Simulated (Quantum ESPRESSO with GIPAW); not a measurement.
# ¹H MAS NMR of CH₄N₂S from first principles

CH₄N₂S (space group Pmc2₁, No. 26). Shieldings were computed by the GIPAW method with PBEsol in Quantum ESPRESSO, after the atoms had been relaxed in the given cell. Shifts (zero: tetramethylsilane) follow from the shieldings by a line fitted to 11 measured values of other solids, which scatter about it by 0.6 ppm. The spectrum is drawn from the tensors for spinning at 30 kHz in 14.1 T, with lines 0.50 ppm wide; couplings between nuclei are left out.

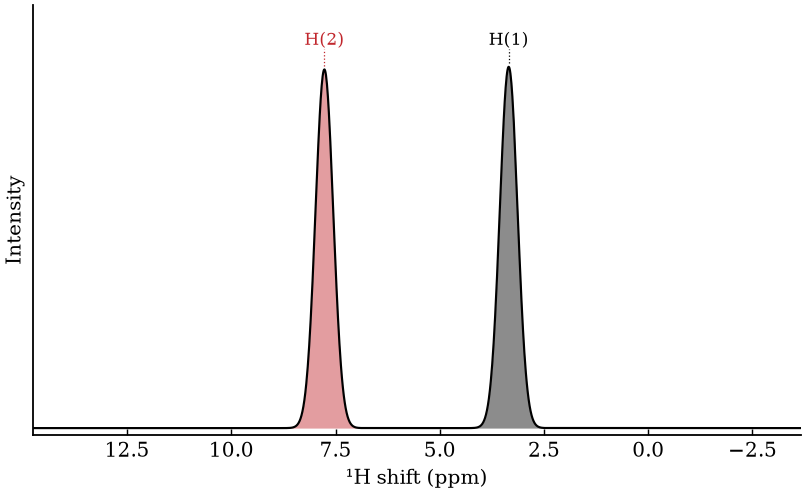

| site | neighbours | atoms in the computed cell | shift (ppm) |
| --- | --- | --- | --- |
| H(2) | one N at 1.04 Å | 4 | 7.77 |
| H(1) | one N at 1.01 Å | 4 | 3.35 |

Each line's area counts the atoms of its site, here 1 : 1 from left to right. The scale runs to the left, so the line farthest to the right belongs to the most shielded site, H(1). The run says nothing on whether this crystal structure is the stable one.

Measured cost of this study's runs, whether or not they are used above (PBEsol, H4CSN2, 16 atoms, k-mesh 3×4×3, cutoff 55 Ry), all on 4 MPI ranks of Arm Neoverse V1, shared host:

| program | run | wall time |
| --- | --- | --- |
| Quantum ESPRESSO's pw.x | SCF | 51 s |
| Quantum ESPRESSO's gipaw.x | NMR shieldings | 12 min |

Each time is that of one step. Some steps read the files of earlier runs, which need not all be listed here.

[This study's Quantum ESPRESSO runs used a patched development version (8.0dev).]
